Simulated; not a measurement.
## CuI (Marshite): Hubbard U and Hund's J by constrained RPA

How strongly is the local Coulomb interaction screened in CuI (Marshite)?

Calculated with an electronic-structure code; non-magnetic LDA, then constrained RPA, plane waves, PAW.

The database entry behind the starting cell differs from later determinations by our own check (about 0.15 % long (mineral sample)), so it need not match the best structure at ambient conditions.

## 1. The starting structure

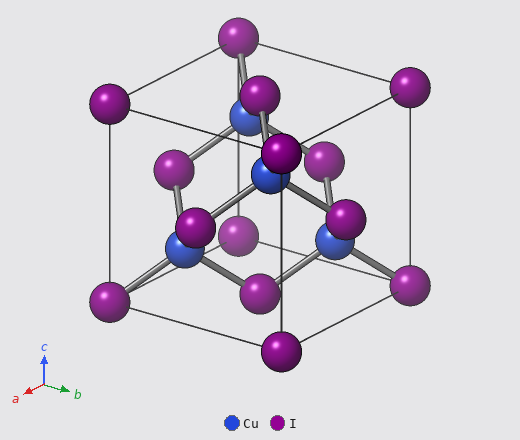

The cell as given, from a free direction (copper blue, iodine purple). This picture shows the conventional cell, with its axes. Bonds to atoms that aren't drawn are left out. Some periodic images of atoms are drawn too.

Structure file:

```cif
data_structure
_symmetry_space_group_name_H-M 'P 1'
_symmetry_Int_Tables_number 1
_cell_length_a 4.2872
_cell_length_b 4.2872
_cell_length_c 4.2872
_cell_angle_alpha 60.000
_cell_angle_beta 60.000
_cell_angle_gamma 60.000
_cell_volume 55.72
loop_
_atom_site_label
_atom_site_type_symbol
_atom_site_fract_x
_atom_site_fract_y
_atom_site_fract_z
_atom_site_occupancy
Cu1 Cu 0.25000 0.25000 0.25000 1
I2 I 0.00000 0.00000 0.00000 1
```

The cell and positions come from the Crystallography Open Database and are kept as given unless a step says otherwise. Spin-orbit coupling is left out unless a step names it. The default PAW set here is soft_2. Its files were made with PBE.

## 2. LDA bands and orbital weights

This step: DFT, LDA, plane waves, PAW.

input.yaml reads:

```yaml
crystal:
  lattice:
    - [-3.0315, -3.0315, 0.0]
    - [-3.0315, 0.0, -3.0315]
    - [0.0, -3.0315, -3.0315]
  atoms:
    - { symbol: Cu, position: [0.25, 0.25, 0.25] }
    - { symbol: I, position: [0.0, 0.0, 0.0] }
kpoints:
  mp_grid: { grid: [6, 6, 6] }
  band_path:
    path:
      - [[0.0, 0.0, 0.0], [-0.5, -0.5, 0.0], [-0.375, -0.375, 0.25]]
      - [[-0.375, 0.0, 0.375], [0.0, 0.0, 0.0], [0.0, 0.0, 0.5], [-0.5, -0.25, 0.25], [-0.5, -0.5, 0.0]]
    npoints: 10
hamiltonian:
  xc: lda
scf:
  occupations: { method: gaussian, width: 0.08 }
  n_extra_bands: 19
  max_iter: 150
output:
  eigenvalues: true
  forces: true
  stress: true
  fatbands: true
  write_density: true
  write_potential: true
  elf: true
  volumetric_format: npy
```

On the command line:

```sh
> dft run input.yaml --threads 4 --pin off --max-ram 9216MiB --backend cpu --events-out ev --progress --plain --runs-dir out
```

Numbers of over 12 decimals in the logs are rounded to 6 here.

Log:

```text
scf.n_extra_bands = 19 over 18 filled bands (N_el = 36.0): the run solves 37 bands
Engine: dft, aarch64-unknown-linux-gnu
Pseudopotentials: kind: paw
Pseudopotential: Cu, paw, valence charge 19, recommended cutoff 420 eV (normal), Cu.paw
Pseudopotential: I, paw, valence charge 17, recommended cutoff 420 eV (normal), I.paw
Functional definition: SPW92
  exchange = slater_x
  correlation = pw_c
Crystal: 2 atoms, lattice volume = 55.719 Å³
Basis set: ecut = 420 eV, 1067 PW (Γ)
Bands: 37, of which v1, the nominal top of the filled ones, is band 18 counted from 1 (17 counted from 0)
Symmetry: 24 space group operations
Space group: F-43m (ITA 216), of the structure as read, at distance tolerance 3.8e-5 Å
k-points: 16 of 216 (time reversal used)
Non-local potential: Cu, projectors of the file, l = 0: 3, l = 1: 2, l = 2: 3, l = 3: 1
Non-local potential: I, projectors of the file, l = 0: 2, l = 1: 2, l = 2: 2, l = 3: 2
PAW form: soft (Blöchl's): semilocal exchange-correlation on the pseudo side does not see the compensation charge
PAW frozen core: Cu, regenerated for the run's functional, and the local potential with it (the file was generated under x = pbe(κ = 0.804, μ = 0.219515), c = pbe(β = 0.066725))
PAW frozen core: I, regenerated for the run's functional, and the local potential with it (the file was generated under x = pbe(κ = 0.804, μ = 0.219515), c = pbe(β = 0.066725))
PAW one-centre angular grid: Cu, 590 points (default); XC on 64 Gauss nodes
PAW one-centre angular grid: I, 590 points (default); XC on 64 Gauss nodes
Initial density: superposition of atomic densities (neutral atoms: chi_scale 0, normalization atom), corrected by the library's trained network
Initial wavefunctions: pseudopotential atomic-orbital guess
Functional: x = slater, c = lda
SCF iter   1: F=—  HF=-13911.721889 eV  |F-HF|=—  |Δ(HF+E_count)|=         —  Δρ=1.03e-2  dr2=2.61e-2  ethr=1.77e-3  ⟨swp⟩=5.6  Hψ=2813  notcnv=0  defer=107
preconditioner: auto → none  [insulator: Δε(μ)=0.850 eV  Ē_g=17.694 eV  σ=0.080 eV  W_gap=1.00  n_scr=14 (ndim 8)  ℏωp=21.1 eV  f_vac=0.179  D(μ)=0.00/eV (n_scr^D=0)  ε∞_Penn≈2.4]
SCF iter   2: F=—  HF=-13911.726077 eV  |F-HF|=—  |Δ(HF+E_count)|=   4.19e-3  Δρ=1.08e-2  dr2=4.48e-2  ethr=7.25e-5  ⟨swp⟩=2.0  Hψ=1095  notcnv=0  defer=215
SCF iter   3: F=—  HF=-13911.714813 eV  |F-HF|=—  |Δ(HF+E_count)|=   1.13e-2  Δρ=3.07e-3  dr2=2.34e-3  ethr=7.25e-5  ⟨swp⟩=2.0  Hψ=704  notcnv=0  defer=215
SCF iter   4: F=—  HF=-13911.714490 eV  |F-HF|=—  |Δ(HF+E_count)|=   3.23e-4  Δρ=6.64e-4  dr2=9.89e-5  ethr=6.51e-6  ⟨swp⟩=1.9  Hψ=698  notcnv=0  defer=190
SCF iter   5: F=—  HF=-13911.714483 eV  |F-HF|=—  |Δ(HF+E_count)|=   7.02e-6  Δρ=7.22e-5  dr2=2.09e-6  ethr=2.75e-7  ⟨swp⟩=2.2  Hψ=534  notcnv=0  defer=190
SCF iter   6: F=-13911.714482 eV  HF=-13911.714482 eV  |F-HF|=4.95e-10  |Δ(HF+E_count)|=   3.31e-7  Δρ=4.38e-6  dr2=6.27e-9  ethr=2.78e-10  ⟨swp⟩=13.8  Hψ=4808  notcnv=0
SCF 1 converged in 6 iterations: F = -13911.714482 eV  dr2 = 6.27e-9
  greatest PAW one-centre occupation: 1.000 electrons in one spin orbital (limit 2), on the Cu atom at site 0 (counted from 0), in its partial waves of l = 0
NSCF: frozen V_eff on 62 k-points
SCF converged after 6 iterations
Free energy (F): -13911.714482 eV
Harris-Foulkes:  -13911.714482 eV  (|F-HF|=4.95e-10)
Internal energy: -13911.714482 eV  (E = F + TS)
E sigma→0 (E₀):  -13911.714482 eV
Fermi energy:    8.246608 eV
--- Per-component energies (eV) ---
  E_band       = -876.484263
  E_kinetic    = 490.771002
  E_local      = -7630.646966  (includes V_loc(G=0)·N_el)
  E_nonlocal   = 322.333602
  E_hartree    = 3538.477593
  E_xc         = -214.016346
  E_vxc        = -241.151084  (∫ρ·V_xc dr)
  E_paw        = -6265.733088  (= ΣΔE_a)
  E_vpaw       = -894.751964  (= ΣTr[D̂ρ^β])
  E_aug_tail   = 0.000299  (compensation charges beyond the density's cutoff)
  E_ewald      = -4154.131452
  E_core_change = 1.230875  (= ΣΔE_core)
  E_smearing   = -0.000000  (= −TS)
  E_closure    = 0.000000  (closes the sum)
  Σ components = -13911.714482   (vs F -13911.714482, Δ=0.00e0)
--- Forces (eV/Å), atoms counted from 1 ---
  atom   1  Cu     0.00000000    -0.00000000     0.00000000
  atom   2  I      0.00000000     0.00000000     0.00000000
  max |Σ_I F_I| component: 3.56e-17 eV/Å
--- Stress (GPa, compression-positive) ---
       -4.404356      -0.000000      -0.000000
       -0.000000      -4.404356      -0.000000
       -0.000000      -0.000000      -4.404356
  P = ⅓ Tr σ = -4.4044 GPa (-44.044 kbar)
--- Band table (eV; the first three rows and the last of 16) ---
  k-point 0: bands = [... 14 lower, 5.8665, 7.7746, 7.7746, 7.7746, 8.7112, 12.6462, 12.6462, 12.6462, ... 15 higher]
  k-point 1: bands = [... 14 lower, 5.8575, 6.8607, 7.5773, 7.5773, 9.6914, 12.5857, 12.9940, 12.9940, ... 15 higher]
  k-point 2: bands = [... 14 lower, 5.8680, 6.1643, 7.2242, 7.2242, 9.8925, 13.2522, 13.2522, 14.0637, ... 15 higher]
  k-point 15: bands = [... 14 lower, 5.8246, 5.9476, 6.1422, 6.4328, 11.5520, 11.6335, 14.8040, 14.8570, ... 15 higher]
```

Wall time 3.5 s (4 threads of Arm Neoverse V1, shared host); peak memory 0.38 GiB; 13 s of CPU time.

This step gave:

| Item | Value |
| --- | --- |
| pressure | -4.404 GPa |
| filled bands | 18 |
| gap | 0.9366 eV |
| valence top at | Γ |
| conduction bottom at | Γ |
| least direct gap | 0.9366 eV |

The gap is direct, at Γ. The pressure of -4 GPa says that this functional would shrink the cell; it is kept.

The electronic bands at the labelled points (eV, zero at the Fermi level):

| point | band 15 | band 16 | band 17 | band 18 | band 19 | band 20 | band 21 | band 22 |
| --- | --- | --- | --- | --- | --- | --- | --- | --- |
| Γ | -2.38 | -0.47 | -0.47 | -0.47 | 0.46 | 4.40 | 4.40 | 4.40 |
| X | -2.33 | -2.29 | -2.01 | -2.01 | 2.14 | 2.36 | 8.53 | 9.21 |
| U | -2.35 | -2.24 | -2.03 | -1.75 | 2.54 | 4.09 | 6.97 | 7.38 |
| jump to K | -2.35 | -2.24 | -2.03 | -1.75 | 2.54 | 4.09 | 6.97 | 7.38 |
| Γ | -2.38 | -0.47 | -0.47 | -0.47 | 0.46 | 4.40 | 4.40 | 4.40 |
| L | -2.35 | -2.31 | -1.19 | -1.19 | 1.56 | 4.94 | 4.94 | 6.75 |
| W | -2.43 | -2.30 | -2.13 | -1.77 | 3.98 | 4.11 | 5.46 | 5.84 |
| X | -2.33 | -2.29 | -2.01 | -2.01 | 2.14 | 2.36 | 8.53 | 9.21 |

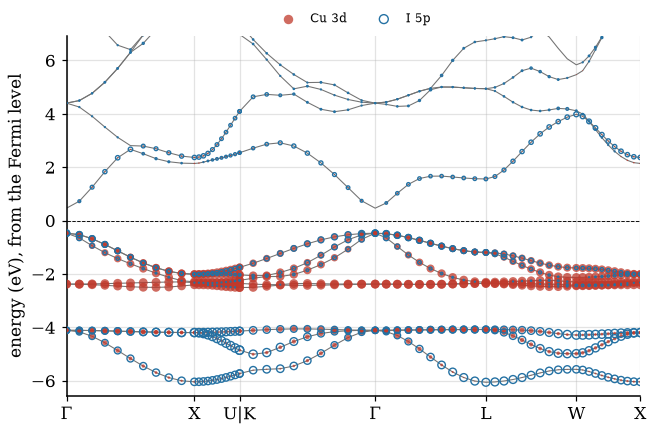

Electronic bands along the path; dots are coloured as in the legend, and their area grows with the weight.

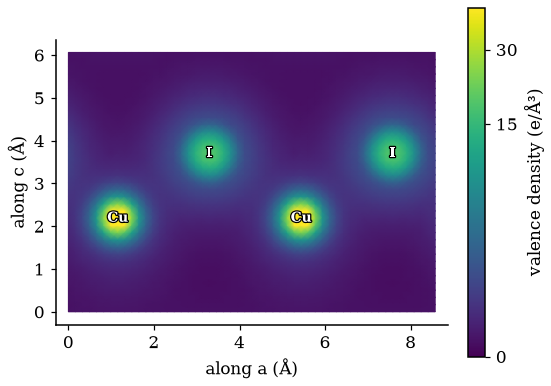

Valence density in the ac plane of a cell with a along [110], b along [-110] and c along [001] of the cube at fractional y = 0.000, with atoms of Cu and I within 0.2 Å of it. It is the smooth field of the valence electrons, not physical close to the nuclei. The map starts off the cell's origin, so that atoms lie inside it. The colour scale is stretched toward low values.

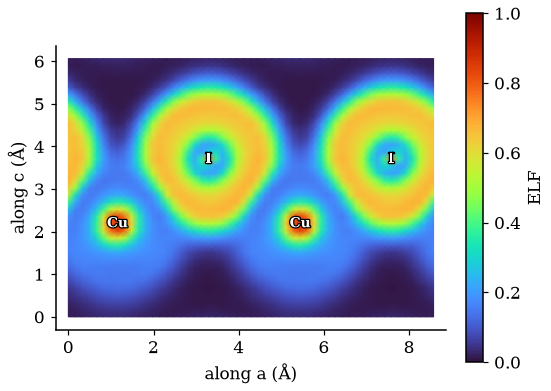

ELF in the ac plane of a cell with a along [110], b along [-110] and c along [001] of the cube at fractional y = 0.000, with atoms of Cu and I within 0.2 Å of it. It is the smooth field of the valence electrons, not physical close to the nuclei. The map starts off the cell's origin, so that atoms lie inside it.

## 3. Constrained RPA: Cu d, bands v5 to v1, 6×6×6 mesh, medium accuracy

Constrained RPA screens the interaction with every transition except those inside the target bands, which a later many-body model would treat itself.

This step: constrained RPA on LDA, plane waves, PAW.

input.yaml, the sections that differ from step 2:

```yaml
kpoints:
  mp_grid: { grid: [6, 6, 6] }
output:
  crpa:
    kmesh: [6, 6, 6]
    target_bands: [v5, v1]
    projections: [{ species: Cu, l: d, shell: 3 }]
  local_orbitals:
    kmesh: [6, 6, 6]
    orbitals: [{ species: Cu, l: d, shell: 3 }]
    window: { bands: [v5, v1] }
    seedname: lo
# crystal, hamiltonian, scf: as in step 2
```

Log:

```text
[...]
Crystal: 2 atoms, lattice volume = 55.719 Å³
Basis set: ecut = 420 eV, 1067 PW (Γ)
Bands: 37, of which v1, the nominal top of the filled ones, is band 18 counted from 1 (17 counted from 0)
Symmetry: 24 space group operations
[...]
k-points: 16 of 216 (time reversal used)
[...]
SCF iter   1: F=—  HF=-13911.721884 eV  |F-HF|=—  |Δ(HF+E_count)|=         —  Δρ=1.03e-2  dr2=2.61e-2  ethr=1.77e-3  ⟨swp⟩=5.6  Hψ=2813  notcnv=0  defer=107
[...]
SCF iter   6: F=-13911.714482 eV  HF=-13911.714482 eV  |F-HF|=2.87e-10  |Δ(HF+E_count)|=   3.31e-7  Δρ=4.30e-6  dr2=6.09e-9  ethr=2.78e-10  ⟨swp⟩=8.6  Hψ=3460  notcnv=0
SCF 1 converged in 6 iterations: F = -13911.714482 eV  dr2 = 6.09e-9
[...]
NSCF: frozen V_eff on 19 k-points
[...]
cRPA screening: q 1/216
cRPA screening: q 2/216
cRPA screening: q 10/216 (q-point 3)
cRPA screening: q 18/216 (q-point 4)
cRPA screening: q 22/216 (q-point 8)
cRPA screening: q 28/216 (q-point 9)
cRPA screening: q 52/216 (q-point 10)
cRPA screening: q 76/216 (q-point 11)
cRPA screening: q 100/216 (q-point 12)
cRPA screening: q 112/216 (q-point 15)
cRPA screening: q 118/216 (q-point 16)
cRPA screening: q 142/216 (q-point 17)
cRPA screening: q 154/216 (q-point 22)
cRPA screening: q 157/216 (q-point 52)
cRPA screening: q 181/216 (q-point 53)
cRPA screening: q 205/216 (q-point 59)
SCF converged after 6 iterations
Free energy (F): -13911.714482 eV
[...]
Internal energy: -13911.714482 eV  (E = F + TS)
E sigma→0 (E₀):  -13911.714482 eV
Fermi energy:    8.246608 eV
[...]
--- Band table (eV; the first three rows and the last of 16) ---
  k-point 0: bands = [... 14 lower, 5.8665, 7.7746, 7.7746, 7.7746, 8.7112, 12.6462, 12.6462, 12.6462, ... 15 higher]
  k-point 1: bands = [... 14 lower, 5.8575, 6.8607, 7.5773, 7.5773, 9.6914, 12.5857, 12.9940, 12.9940, ... 15 higher]
  k-point 2: bands = [... 14 lower, 5.8680, 6.1643, 7.2242, 7.2242, 9.8925, 13.2522, 13.2522, 14.0637, ... 15 higher]
  k-point 15: bands = [... 14 lower, 5.8246, 5.9476, 6.1422, 6.4328, 11.5520, 11.6335, 14.8040, 14.8570, ... 15 higher]
--- cRPA (band scheme, projected local orbitals): target bands 14..18 (1-based), 5 Wannier function(s), 6×6×6 mesh, 36 bands' worth read of 41 solved, ecut_chi 136.0 eV, v(q+G=0) probe_charge, pair densities all_electron ---
  bands read: the sum over 36 bands ends inside a degenerate multiplet in 15 slots, whose members it reads at an even weight; the widest, k=0: bands 36 to 38 (counted from 1) at 1/3 each
  χ-basis size per q: N_G = 181..212
  window electrons = 10.0000, filled by tetrahedron_uncorrected; constrained ε̄⁻¹(q = 0, 0) head = 0.128468; min gauge Gram eig = 0.5058
  Kanamori averages over each shell's own Wannier functions (sites counted from 0, functions from 1):
    Site 0, 3D, 5 of 5 d orbitals (Wannier functions 1, 2, 3, 4, 5; wannier90's mr 1, 2, 3, 4, 5):
      screened: U = 4.8502 eV, U' = 3.7089 eV, J = 0.5777 eV
      screened d-shell averages: U_bar = F0 = 3.9372 eV, J_bar = 0.8059 eV
      screened, to within: U = 4.7e-3 eV, U' = 4.7e-3 eV, J = 9.1e-4 eV
      screened d-shell averages, to within: U_bar = 3.3e-3 eV, J_bar = 1.3e-3 eV
      bare: V = 21.6770 eV, V' = 20.2051 eV, J = 0.7224 eV
      bare d-shell averages: V_bar = F0 = 20.4995 eV, J_bar = 1.0167 eV
  Hermiticity witness max|P − P†| over intra, direct and exchange elements: 2.13e-14 eV (screened), 1.07e-14 eV (bare)
  Reality witness max|Im| over intra, direct and exchange elements: 1.19e-12 eV (screened), 3.37e-13 eV (bare)
```

Wall time 8.4 min (4 threads); peak memory 0.69 GiB; 33 min of CPU time.

This step gave:

```
U                                                 : 4.850 eV
U prime (inter-orbital)                           : 3.709 eV
J                                                 : 0.5777 eV
bare V                                            : 21.68 eV
bare J                                            : 0.7224 eV
stated bound on U                                 : 0.004676 eV
U over bare V                                     : 0.2237
electrons in the window                           : 10
head of the constrained inverse dielectric matrix : 0.1285
least eigenvalue of the projection's overlap      : 0.5058
target functions                                  : 5
bands in the sums                                 : 36
r.m.s. miss of the model bands                    : 0.01306 eV
width of the target bands                         : 2.036 eV
weight of the projected orbitals in the window    : 0.8525
```

On the Cu d shell, screening brings the on-site interaction from 21.7 eV down to U = 4.85 eV.

Kanamori averages over each shell's functions. Crpa shells, by row:

| site | element | shell | orbitals | U (eV) | U' (eV) | J (eV) | bare V (eV) | bare V' (eV) | bare J (eV) | bound on U (eV) |
| --- | --- | --- | --- | --- | --- | --- | --- | --- | --- | --- |
| 1 | Cu | 3D | 5 | 4.85 | 3.709 | 0.5777 | 21.68 | 20.21 | 0.7224 | 0.004677 |

Density-density elements U_iijj, eV. U matrix, by row:

| orbital | Cu1 dz2 | Cu1 dxz | Cu1 dyz | Cu1 dx2-y2 | Cu1 dxy |
| --- | --- | --- | --- | --- | --- |
| Cu1 dz2 | 5.44 | 3.995 | 3.995 | 3.867 | 3.541 |
| Cu1 dxz | 3.995 | 4.457 | 3.387 | 3.692 | 3.387 |
| Cu1 dyz | 3.995 | 3.387 | 4.457 | 3.692 | 3.387 |
| Cu1 dx2-y2 | 3.867 | 3.692 | 3.692 | 5.44 | 4.147 |
| Cu1 dxy | 3.541 | 3.387 | 3.387 | 4.147 | 4.457 |

Exchange elements U_ijji, eV. J matrix, by row:

| orbital | Cu1 dz2 | Cu1 dxz | Cu1 dyz | Cu1 dx2-y2 | Cu1 dxy |
| --- | --- | --- | --- | --- | --- |
| Cu1 dz2 | - | 0.465 | 0.465 | 0.786 | 0.706 |
| Cu1 dxz | 0.465 | - | 0.572 | 0.626 | 0.572 |
| Cu1 dyz | 0.465 | 0.572 | - | 0.626 | 0.572 |
| Cu1 dx2-y2 | 0.786 | 0.626 | 0.626 | - | 0.385 |
| Cu1 dxy | 0.706 | 0.572 | 0.572 | 0.385 | - |

Projected local orbitals of the target window. Electronic bands along the path, in eV, zero at the Fermi level; # counts the bands kept:

| point | #2 | #3 | #4 | #5 |
| --- | --- | --- | --- | --- |
| Γ | -2.38 | -0.47 | -0.47 | -0.47 |
| X | -2.33 | -2.29 | -2.01 | -2.01 |
| U | -2.35 | -2.24 | -2.02 | -1.76 |
| jump to K | -2.35 | -2.24 | -2.02 | -1.76 |
| Γ | -2.38 | -0.47 | -0.47 | -0.47 |
| L | -2.35 | -2.31 | -1.19 | -1.19 |
| W | -2.42 | -2.30 | -2.13 | -1.76 |
| X | -2.33 | -2.29 | -2.01 | -2.01 |

The same for Kohn-Sham, solved directly:

| point | #2 | #3 | #4 | #5 |
| --- | --- | --- | --- | --- |
| Γ | -2.38 | -0.47 | -0.47 | -0.47 |
| X | -2.33 | -2.29 | -2.01 | -2.01 |
| U | -2.35 | -2.24 | -2.03 | -1.75 |
| K | -2.35 | -2.24 | -2.03 | -1.75 |
| Γ | -2.38 | -0.47 | -0.47 | -0.47 |
| L | -2.35 | -2.31 | -1.19 | -1.19 |
| W | -2.43 | -2.30 | -2.13 | -1.77 |
| X | -2.33 | -2.29 | -2.01 | -2.01 |

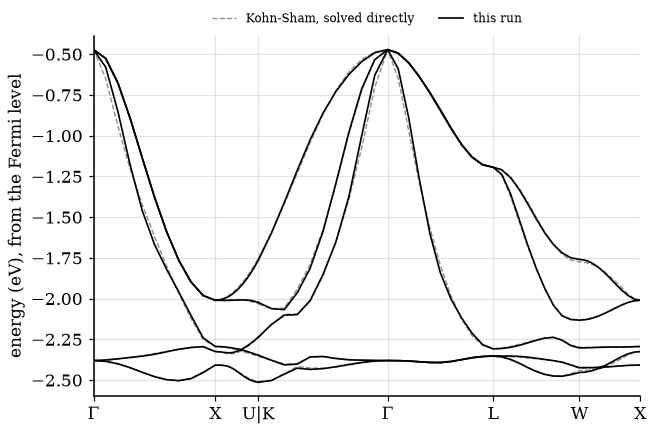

Electronic bands along the path; dashed: Kohn-Sham, solved directly.

Onsite levels, by row:

| orbital | level less Fermi level (eV) |
| --- | --- |
| Cu1 dz2 | -2.217 |
| Cu1 dxz | -1.838 |
| Cu1 dyz | -1.838 |
| Cu1 dx2-y2 | -2.217 |
| Cu1 dxy | -1.838 |

Largest distinct elements between sites. Hoppings, by row:

| from | to | cell | distance (Å) | t (eV) |
| --- | --- | --- | --- | --- |
| Cu1 dxy | Cu1 dxy | 1 0 -1 | 4.287 | 0.1117 |
| Cu1 dxy | Cu1 dxz | 1 -1 0 | 4.287 | -0.0756 |
| Cu1 dx2-y2 | Cu1 dxz | 1 -1 0 | 4.287 | -0.075 |
| Cu1 dyz | Cu1 dz2 | -1 0 0 | 4.287 | -0.0715 |
| Cu1 dxy | Cu1 dz2 | -1 0 0 | 4.287 | -0.0689 |
| Cu1 dyz | Cu1 dyz | 0 0 -1 | 4.287 | 0.0608 |
| Cu1 dyz | Cu1 dx2-y2 | -1 1 0 | 4.287 | 0.0596 |
| Cu1 dz2 | Cu1 dxy | -1 0 1 | 4.287 | 0.0584 |
| Cu1 dxy | Cu1 dx2-y2 | -1 0 1 | 4.287 | -0.0489 |
| Cu1 dz2 | Cu1 dxz | 0 -1 0 | 4.287 | 0.0344 |
| Cu1 dxz | Cu1 dx2-y2 | 0 1 -1 | 4.287 | -0.0262 |
| Cu1 dxz | Cu1 dyz | 2 0 0 | 8.574 | 0.023 |

(Part 1 of 2 ends here.)

[Paths, hosts, dates, memory and timing lines, banners, echoed tables and standing remarks are left out of the program output.]

[Logs are printed without paths, hosts, clocks, repeated set-up lines and the standing remarks that a program may print on its own settings, such as how far it seeks lower states.]

[Runs of the session that timed out or met a known fault of the program may be left out.]

[Hosts, paths, dates, database ids (printed as entryN), source tags and the programs' standing remarks are cut or masked in the printed files.]
